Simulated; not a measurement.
Run report: YN3H6, molecular dynamics (part 1 of 2)

The run: molecular dynamics of YN3H6, SMILES [NH2][Y]([NH2])[NH2]. Method and program: RKS revPBE-d3bj/def2-SVP.

The geometry comes from this level: PBE0-D4/def2-TZVP. Figures and captions count atoms from 1; the log counts them from 0 in places.

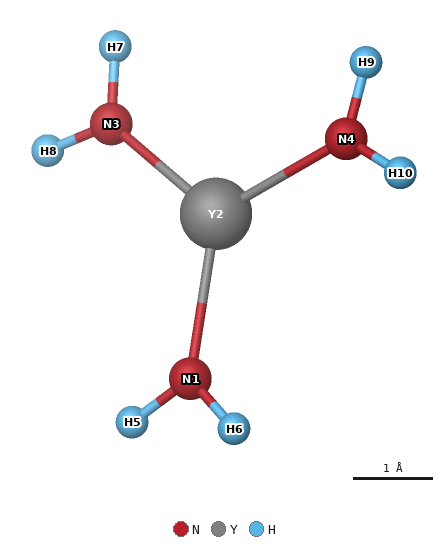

*The input geometry (ball-and-stick view, seen at a tilt; atoms are numbered from 1 in the order of the input). Sticks mark near contacts.*

Input file
```yaml
crystal:
  periodic: [false, false, false]
  atoms:
    - {symbol: N, position_ang: [-1.676294, 0.898828, -1.008852]}
    - {symbol: Y, position_ang: [-0.000553, -0.000447, 0.001284]}
    - {symbol: N, position_ang: [0.514646, -2.054758, -0.387777]}
    - {symbol: N, position_ang: [1.161809, 1.155742, 1.397504]}
    - {symbol: H, position_ang: [-2.291778, 0.457522, -1.682459]}
    - {symbol: H, position_ang: [-2.011545, 1.850069, -0.908767]}
    - {symbol: H, position_ang: [1.276320, -2.582543, 0.022802]}
    - {symbol: H, position_ang: [0.044695, -2.692365, -1.020167]}
    - {symbol: H, position_ang: [1.967044, 0.843763, 1.928052]}
    - {symbol: H, position_ang: [1.015646, 2.124179, 1.658379]}
basis:
  gaussian: {orbitals: def2-SVP}
hamiltonian: {xc: {name: revPBE}, dispersion: d3bj}
md: {timestep: 0.5 fs, n_steps: 30, ensemble: nvt_nose_hoover, temperature: 1000, initial_velocities: maxwell_boltzmann, seed: 190}
```

Command:
```bash
dft run in.yaml --threads 4 --pin off --events-out ev --progress --plain --max-ram 10444MiB
```

Log
```
Functional definition: revPBE
  name "revPBE"
  cite "Zhang & Yang, Phys. Rev. Lett. 80, 890 (1998) doi:10.1103/PhysRevLett.80.890"
  cite "Perdew, Burke & Ernzerhof, Phys. Rev. Lett. 77, 3865 (1996) doi:10.1103/PhysRevLett.77.3865"
  parameter kappa = 1.245
  parameter beta = 0.06672455060314922
  exchange = pbe_x(kappa = kappa, mu = beta*pi^2/3)
  correlation = pbe_c(beta = beta)
1153 factors; their error is unknown
mean field evaluation 1: about -5581.5512 eV, gradient 1.1e2 eV
mean field evaluation 2: about -5413.3045 eV, gradient 2.5e2 eV
mean field evaluation 4: about -5608.8190 eV, gradient 1.3e1 eV
mean field evaluation 8: about -5609.3057 eV, gradient 8.3e-2 eV
mean field evaluation 16: about -5609.2625 eV, gradient 1.1e-4 eV
mean field -5609.26250761 eV, -206.1365950598 hartree, gradient 2.1e-5 eV, S^2 0.000000; 0 other end points of the search recorded, 0 dependent functions left out
the calculation of the forces begins
reference -5609.26259694 eV, -206.1365983429 hartree; 19, 19 occupied and 84, 84 virtual orbitals, 1153 factors
md step     0: t =     0.00 fs  T =  1000.0 K  F+E_penalty+E_count = -5609.63004064 eV  E_kin = 1.034080 eV  conserved = -5608.59596065 eV  (27 SCF iters)
these checks for a lower state are left out or cut short: starts, cluster_reference, orbital_swaps, neighbouring_geometries, increment
1153 factors; their error is unknown
mean field -5609.14762205 eV, -206.1323730933 hartree, gradient 2.2e-5 eV, S^2 0.000000; 0 other end points of the search recorded, 0 dependent functions left out
the calculation of the forces begins
reference -5609.14771165 eV, -206.1323763862 hartree; 19, 19 occupied and 84, 84 virtual orbitals, 1153 factors
md step     1: t =     0.50 fs  T =   891.2 K  F+E_penalty+E_count = -5609.51557962 eV  E_kin = 0.921531 eV  conserved = -5608.59404899 eV  (28 SCF iters)
[... from here on the SCF iterations and repeated set-up lines of each step are left out, up to the last step ...]
md step     2: t =     1.00 fs  T =   713.5 K  F+E_penalty+E_count = -5609.32573203 eV  E_kin = 0.737847 eV  conserved = -5608.58789047 eV  (28 SCF iters)
md step     3: t =     1.50 fs  T =   559.0 K  F+E_penalty+E_count = -5609.15911771 eV  E_kin = 0.578056 eV  conserved = -5608.58108106 eV  (29 SCF iters)
md step     4: t =     2.00 fs  T =   520.2 K  F+E_penalty+E_count = -5609.11787443 eV  E_kin = 0.537956 eV  conserved = -5608.57996065 eV  (28 SCF iters)
md step     5: t =     2.50 fs  T =   611.9 K  F+E_penalty+E_count = -5609.21850812 eV  E_kin = 0.632796 eV  conserved = -5608.58579304 eV  (28 SCF iters)
md step     6: t =     3.00 fs  T =   756.4 K  F+E_penalty+E_count = -5609.37483835 eV  E_kin = 0.782185 eV  conserved = -5608.59279450 eV  (29 SCF iters)
md step     7: t =     3.50 fs  T =   853.3 K  F+E_penalty+E_count = -5609.47800793 eV  E_kin = 0.882430 eV  conserved = -5608.59579928 eV  (29 SCF iters)
md step     8: t =     4.00 fs  T =   850.3 K  F+E_penalty+E_count = -5609.47352748 eV  E_kin = 0.879299 eV  conserved = -5608.59454280 eV  (30 SCF iters)
md step     9: t =     4.50 fs  T =   754.9 K  F+E_penalty+E_count = -5609.37145245 eV  E_kin = 0.780614 eV  conserved = -5608.59124599 eV  (30 SCF iters)
md step    10: t =     5.00 fs  T =   608.6 K  F+E_penalty+E_count = -5609.21668448 eV  E_kin = 0.629349 eV  conserved = -5608.58783115 eV  (30 SCF iters)
md step    11: t =     5.50 fs  T =   459.4 K  F+E_penalty+E_count = -5609.05966659 eV  E_kin = 0.475035 eV  conserved = -5608.58520688 eV  (30 SCF iters)
md step    12: t =     6.00 fs  T =   346.1 K  F+E_penalty+E_count = -5608.94085680 eV  E_kin = 0.357905 eV  conserved = -5608.58359815 eV  (30 SCF iters)
md step    13: t =     6.50 fs  T =   293.5 K  F+E_penalty+E_count = -5608.88575581 eV  E_kin = 0.303510 eV  conserved = -5608.58296002 eV  (30 SCF iters)
md step    14: t =     7.00 fs  T =   311.6 K  F+E_penalty+E_count = -5608.90466020 eV  E_kin = 0.322234 eV  conserved = -5608.58321447 eV  (30 SCF iters)
md step    15: t =     7.50 fs  T =   396.5 K  F+E_penalty+E_count = -5608.99347981 eV  E_kin = 0.410033 eV  conserved = -5608.58433555 eV  (31 SCF iters)
md step    16: t =     8.00 fs  T =   530.8 K  F+E_penalty+E_count = -5609.13422557 eV  E_kin = 0.548930 eV  conserved = -5608.58633060 eV  (31 SCF iters)
md step    17: t =     8.50 fs  T =   684.2 K  F+E_penalty+E_count = -5609.29541814 eV  E_kin = 0.707524 eV  conserved = -5608.58913499 eV  (31 SCF iters)
md step    18: t =     9.00 fs  T =   815.4 K  F+E_penalty+E_count = -5609.43406530 eV  E_kin = 0.843170 eV  conserved = -5608.59240168 eV  (30 SCF iters)
md step    19: t =     9.50 fs  T =   879.0 K  F+E_penalty+E_count = -5609.50238379 eV  E_kin = 0.909008 eV  conserved = -5608.59519195 eV  (30 SCF iters)
md step    20: t =    10.00 fs  T =   841.2 K  F+E_penalty+E_count = -5609.46350016 eV  E_kin = 0.869842 eV  conserved = -5608.59579391 eV  (30 SCF iters)
md step    21: t =    10.50 fs  T =   703.5 K  F+E_penalty+E_count = -5609.31740644 eV  E_kin = 0.727424 eV  conserved = -5608.59241225 eV  (30 SCF iters)
md step    22: t =    11.00 fs  T =   523.9 K  F+E_penalty+E_count = -5609.12457997 eV  E_kin = 0.541719 eV  conserved = -5608.58553328 eV  (29 SCF iters)
md step    23: t =    11.50 fs  T =   402.1 K  F+E_penalty+E_count = -5608.99294518 eV  E_kin = 0.415829 eV  conserved = -5608.57998337 eV  (29 SCF iters)
md step    24: t =    12.00 fs  T =   412.9 K  F+E_penalty+E_count = -5609.00517875 eV  E_kin = 0.426995 eV  conserved = -5608.58123453 eV  (29 SCF iters)
md step    25: t =    12.50 fs  T =   539.4 K  F+E_penalty+E_count = -5609.14267479 eV  E_kin = 0.557792 eV  conserved = -5608.58816365 eV  (29 SCF iters)
md step    26: t =    13.00 fs  T =   687.0 K  F+E_penalty+E_count = -5609.30124242 eV  E_kin = 0.710459 eV  conserved = -5608.59437397 eV  (29 SCF iters)
md step    27: t =    13.50 fs  T =   763.0 K  F+E_penalty+E_count = -5609.38109839 eV  E_kin = 0.789045 eV  conserved = -5608.59602317 eV  (30 SCF iters)
md step    28: t =    14.00 fs  T =   732.3 K  F+E_penalty+E_count = -5609.34683353 eV  E_kin = 0.757302 eV  conserved = -5608.59390141 eV  (31 SCF iters)
md step    29: t =    14.50 fs  T =   615.2 K  F+E_penalty+E_count = -5609.22182217 eV  E_kin = 0.636205 eV  conserved = -5608.59035771 eV  (31 SCF iters)
these checks for a lower state are left out or cut short: starts, cluster_reference, orbital_swaps, neighbouring_geometries, increment
1153 factors; their error is unknown
mean field -5608.68874153 eV, -206.1155095456 hartree, gradient 1.1e-5 eV, S^2 0.000000; 0 other end points of the search recorded, 0 dependent functions left out
the calculation of the forces begins
reference -5608.68883235 eV, -206.1155128832 hartree; 19, 19 occupied and 84, 84 virtual orbitals, 1153 factors
1153 factors; their error is unknown
mean field evaluation 256: about -5607.9892 eV, gradient 1.6e1 eV
mean field -5608.68874153 eV, -206.1155095456 hartree, gradient 1.3e-5 eV, S^2 0.000000; 1 other end points of the search recorded, 0 dependent functions left out
the calculation of the forces begins
reference -5608.68883235 eV, -206.1155128832 hartree; 19, 19 occupied and 84, 84 virtual orbitals, 1153 factors
md step    30: t =    15.00 fs  T =   457.8 K  F+E_penalty+E_count = -5609.05537372 eV  E_kin = 0.473364 eV  conserved = -5608.58705570 eV  (31 SCF iters)
```

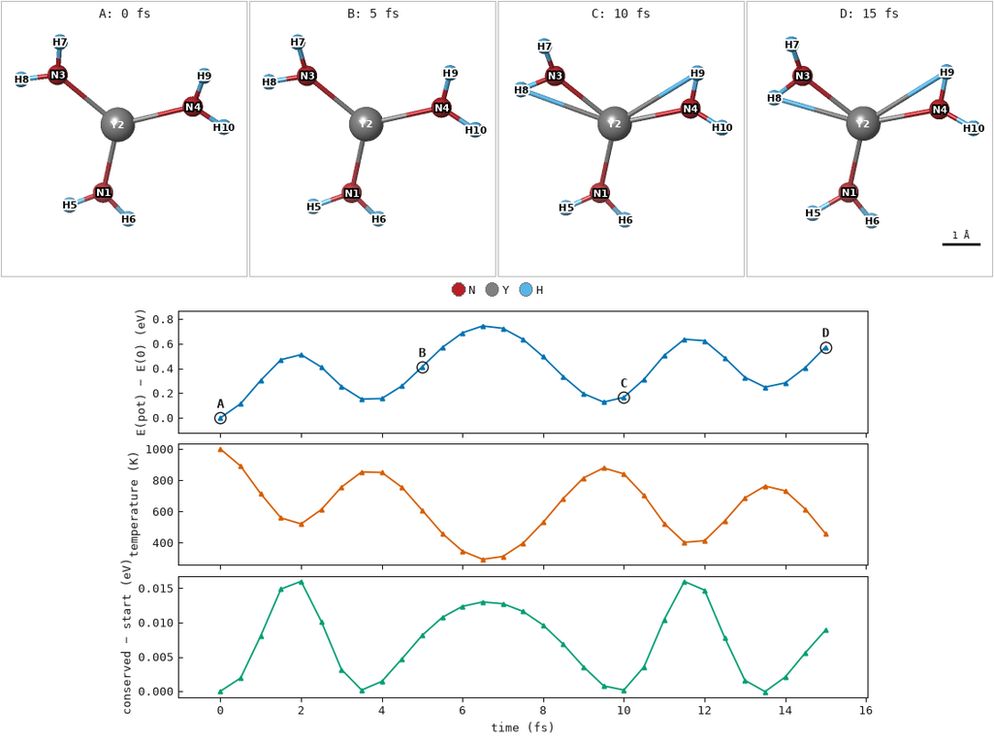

*Frames of the molecular dynamics (ball-and-stick, seen at a tilt) above the curves, on which the letters mark them.*

The trajectory kept here has 31 frames over 15 fs. The temperature starts at 1000 K, ranges from 294 to 1000 K and averages 624 K over the second half. The potential energy ends 0.575 eV above its first value. The conserved quantity stays within 0.016 eV. After an unweighted best fit of the last frame on the first, the root-mean-square displacement is 0.27 Å, and H8 has moved furthest (0.46 Å).

```
Total energy: -5609.05546454 eV, -206.1289863676 hartree
Atom 0 at    -1.714647     0.886721    -0.998338 Å, force    -1.029181    -0.775931    -2.620710 eV/Å
Atom 1 at     0.026103    -0.016374     0.011564 Å, force    -0.891254     1.104750    -0.046710 eV/Å
Atom 2 at     0.473833    -2.043821    -0.400591 Å, force     0.814114    -0.670721     0.023879 eV/Å
Atom 3 at     1.092902     1.233597     1.384283 Å, force     1.469223     1.746542     0.882664 eV/Å
Atom 4 at    -2.211869     0.562284    -1.949860 Å, force     1.248832     0.361125     2.302293 eV/Å
Atom 5 at    -2.134600     1.829493    -0.952379 Å, force     0.232456     0.076671     0.399506 eV/Å
Atom 6 at     1.218673    -2.801123    -0.271453 Å, force    -1.634623     0.820342    -0.648365 eV/Å
Atom 7 at    -0.284652    -2.221606    -1.109019 Å, force     0.906659    -0.882473     0.329246 eV/Å
Atom 8 at     1.696024     0.701563     2.060285 Å, force    -0.248294     0.345256    -0.317219 eV/Å
Atom 9 at     1.423382     2.269180     1.529274 Å, force    -0.867931    -2.125561    -0.304583 eV/Å
Dipole moment:     0.170091    -0.064915    -0.095993 e Å
```

Trajectory as extended XYZ (Å, eV, eV/Å), 31 frames, from step=0 to step=30
```
10
Properties=species:S:1:pos:R:3:forces:R:3 step=0 time_fs=0.0 energy=-5609.63004 temperature=1000.0
N    -1.6763    0.8988   -1.0089    0.5423  -0.2918   0.3272
Y    -0.0006   -0.0004    0.0013    0.0004   0.0007   0.0007
N     0.5146   -2.0548   -0.3878   -0.1669   0.6655   0.1265
N     1.1618    1.1557    1.3975   -0.3791  -0.3760  -0.4545
H    -2.2918    0.4575   -1.6825   -0.4486  -0.2798  -0.4747
H    -2.0115    1.8501   -0.9088   -0.2597   0.6604   0.0476
H     1.2763   -2.5825    0.0228    0.5239  -0.3974   0.2691
H     0.0447   -2.6924   -1.0202   -0.3062  -0.4720  -0.4344
H     1.9670    0.8438    1.9281    0.5675  -0.1861   0.3873
H     1.0156    2.1242    1.6584   -0.0737   0.6765   0.2052
10
Properties=species:S:1:pos:R:3:forces:R:3 step=1 time_fs=0.5 energy=-5609.51558 temperature=891.2
N    -1.6804    0.8978   -1.0107    1.7047   0.7415   1.7012
Y     0.0006   -0.0013    0.0016   -0.0703   0.1136   0.0006
N     0.5130   -2.0509   -0.3867   -0.4884   0.7239  -0.1133
N     1.1590    1.1601    1.3975   -0.3142  -1.6024  -0.8607
H    -2.2607    0.4688   -1.6670   -1.6366  -1.1050  -1.7990
H    -2.0111    1.8552   -0.9040   -0.1865   0.4131   0.0137
H     1.2601   -2.5989   -0.0047    0.9926  -0.6042   0.5636
H     0.0461   -2.6892   -1.0207   -0.4343  -0.3943  -0.5046
H     1.9539    0.8345    1.9290    0.6843  -0.2608   0.4626
H     1.0318    2.1064    1.6447   -0.2514   1.9747   0.5359
10
Properties=species:S:1:pos:R:3:forces:R:3 step=2 time_fs=1.0 energy=-5609.32573 temperature=713.5
N    -1.6841    0.8968   -1.0123    2.8324   1.8386   3.1415
Y     0.0017   -0.0022    0.0020   -0.1412   0.2242   0.0011
N     0.5112   -2.0470   -0.3856   -0.7028   0.6572  -0.3133
N     1.1562    1.1642    1.3973   -0.2192  -2.7878  -1.1751
H    -2.2335    0.4775   -1.6558   -2.7943  -1.9504  -3.1759
H    -2.0110    1.8614   -0.8993   -0.1109   0.1254  -0.0351
H     1.2463   -2.6166   -0.0308    1.3179  -0.7350   0.7665
H     0.0466   -2.6870   -1.0224   -0.5258  -0.2683  -0.5233
H     1.9423    0.8247    1.9310    0.7146  -0.2961   0.4853
H     1.0474    2.0933    1.6324   -0.3708   3.1922   0.8282
10
Properties=species:S:1:pos:R:3:forces:R:3 step=3 time_fs=1.5 energy=-5609.15912 temperature=559.0
N    -1.6874    0.8962   -1.0134    3.5893   2.6875   4.2292
Y     0.0028   -0.0030    0.0024   -0.2120   0.3316   0.0015
N     0.5093   -2.0429   -0.3845   -0.7549   0.4160  -0.4550
N     1.1534    1.1678    1.3969   -0.1264  -3.6197  -1.3204
H    -2.2130    0.4815   -1.6522   -3.5714  -2.5447  -4.1898
H    -2.0113    1.8679   -0.8946   -0.0483  -0.1603  -0.0956
H     1.2356   -2.6361   -0.0551    1.4420  -0.7330   0.8598
H     0.0457   -2.6854   -1.0254   -0.5783  -0.1021  -0.4912
H     1.9325    0.8141    1.9343    0.6593  -0.2824   0.4544
H     1.0622    2.0879    1.6220   -0.3992   4.0072   1.0072
10
Properties=species:S:1:pos:R:3:forces:R:3 step=4 time_fs=2.0 energy=-5609.11787 temperature=520.2
N    -1.6901    0.8960   -1.0137    3.6779   2.9799   4.5296
Y     0.0039   -0.0038    0.0027   -0.2823   0.4353   0.0008
N     0.5072   -2.0388   -0.3836   -0.6316  -0.0139  -0.5409
N     1.1505    1.1708    1.3963   -0.0522  -3.8229  -1.2493
H    -2.2011    0.4794   -1.6587   -3.6612  -2.6160  -4.4115
H    -2.0116    1.8740   -0.8901   -0.0088  -0.4070  -0.1623
H     1.2284   -2.6574   -0.0773    1.3534  -0.5713   0.8524
H     0.0435   -2.6840   -1.0296   -0.5938   0.0907  -0.4153
H     1.9242    0.8029    1.9386    0.5330  -0.2183   0.3771
H     1.0759    2.0921    1.6140   -0.3344   4.1434   1.0194
10
Properties=species:S:1:pos:R:3:forces:R:3 step=5 time_fs=2.5 energy=-5609.21851 temperature=611.9
N    -1.6921    0.8964   -1.0132    3.0870   2.6298   3.9222
Y     0.0050   -0.0047    0.0031   -0.3520   0.5350  -0.0019
N     0.5051   -2.0346   -0.3827   -0.3668  -0.6003  -0.5896
N     1.1476    1.1731    1.3955    0.0154  -3.3343  -0.9782
H    -2.1979    0.4711   -1.6757   -3.0483  -2.1037  -3.7263
H    -2.0120    1.8791   -0.8860    0.0035  -0.5892  -0.2290
H     1.2244   -2.6800   -0.0975    1.0913  -0.2654   0.7748
H     0.0398   -2.6824   -1.0347   -0.5776   0.2940  -0.3070
H     1.9172    0.7911    1.9438    0.3587  -0.1109   0.2664
H     1.0889    2.1062    1.6085   -0.2114   3.5451   0.8686
10
Properties=species:S:1:pos:R:3:forces:R:3 step=6 time_fs=3.0 energy=-5609.37484 temperature=756.4
N    -1.6936    0.8972   -1.0121    2.1103   1.8326   2.7017
Y     0.0061   -0.0055    0.0034   -0.4208   0.6301  -0.0078
N     0.5029   -2.0306   -0.3819   -0.0227  -1.2752  -0.6245
N     1.1447    1.1749    1.3945    0.1012  -2.3441  -0.5828
H    -2.2020    0.4577   -1.7016   -2.0264  -1.2161  -2.4333
H    -2.0124    1.8828   -0.8825   -0.0106  -0.6951  -0.2900
H     1.2231   -2.7033   -0.1159    0.7260   0.1344   0.6648
H     0.0348   -2.6802   -1.0406   -0.5378   0.4913  -0.1804
H     1.9111    0.7791    1.9496    0.1624   0.0266   0.1373
H     1.1013    2.1288    1.6051   -0.0816   2.4156   0.6152
10
Properties=species:S:1:pos:R:3:forces:R:3 step=7 time_fs=3.5 energy=-5609.47801 temperature=853.3
N    -1.6947    0.8983   -1.0105    1.1061   0.8871   1.3183
Y     0.0072   -0.0063    0.0038   -0.4887   0.7202  -0.0173
N     0.5007   -2.0268   -0.3813    0.3362  -1.9591  -0.6621
N     1.1418    1.1762    1.3934    0.2189  -1.1613  -0.1560
H    -2.2110    0.4414   -1.7334   -0.9566  -0.2541  -0.9864
H    -2.0128    1.8848   -0.8797   -0.0473  -0.7238  -0.3412
H     1.2235   -2.7263   -0.1326    0.3306   0.5652   0.5535
H     0.0285   -2.6767   -1.0469   -0.4836   0.6684  -0.0494
H     1.9054    0.7671    1.9558   -0.0321   0.1780   0.0046
H     1.1136    2.1571    1.6031    0.0164   1.0795   0.3361
10
Properties=species:S:1:pos:R:3:forces:R:3 step=8 time_fs=4.0 energy=-5609.47353 temperature=850.3
N    -1.6957    0.8996   -1.0086    0.2934   0.0064   0.0929
Y     0.0082   -0.0070    0.0041   -0.5547   0.8045  -0.0299
N     0.4985   -2.0233   -0.3807    0.6620  -2.5832  -0.7078
N     1.1390    1.1774    1.3923    0.3621  -0.0445   0.2320
H    -2.2222    0.4245   -1.7675   -0.0620   0.5739   0.2905
H    -2.0133    1.8851   -0.8777   -0.1013  -0.6811  -0.3796
H     1.2246   -2.7479   -0.1480   -0.0382   0.9713   0.4598
H     0.0210   -2.6717   -1.0534   -0.4237   0.8142   0.0733
H     1.8995    0.7556    1.9619   -0.2062   0.3274  -0.1190
H     1.1259    2.1880    1.6019    0.0686  -0.1890   0.0879
10
Properties=species:S:1:pos:R:3:forces:R:3 step=9 time_fs=4.5 energy=-5609.37145 temperature=754.9
N    -1.6966    0.9009   -1.0068   -0.2689  -0.7249  -0.8526
Y     0.0093   -0.0078    0.0045   -0.6177   0.8825  -0.0445
N     0.4965   -2.0203   -0.3803    0.9283  -3.1001  -0.7583
N     1.1362    1.1785    1.3912    0.5123   0.8702   0.5453
H    -2.2336    0.4090   -1.8009    0.5929   1.1927   1.2737
H    -2.0140    1.8838   -0.8766   -0.1670  -0.5776  -0.4036
H     1.2257   -2.7671   -0.1624   -0.3467   1.3149   0.3909
H     0.0125   -2.6647   -1.0596   -0.3660   0.9214   0.1774
H     1.8932    0.7448    1.9678   -0.3467   0.4616  -0.2238
H     1.1383    2.2185    1.6009    0.0796  -1.2407  -0.1047
```

Run time: the run behind this (10 atoms in its input) needed 36 s (wall time) on 4 threads of Arm Neoverse V1. The host was shared, so the time is rough. The program was a development build.
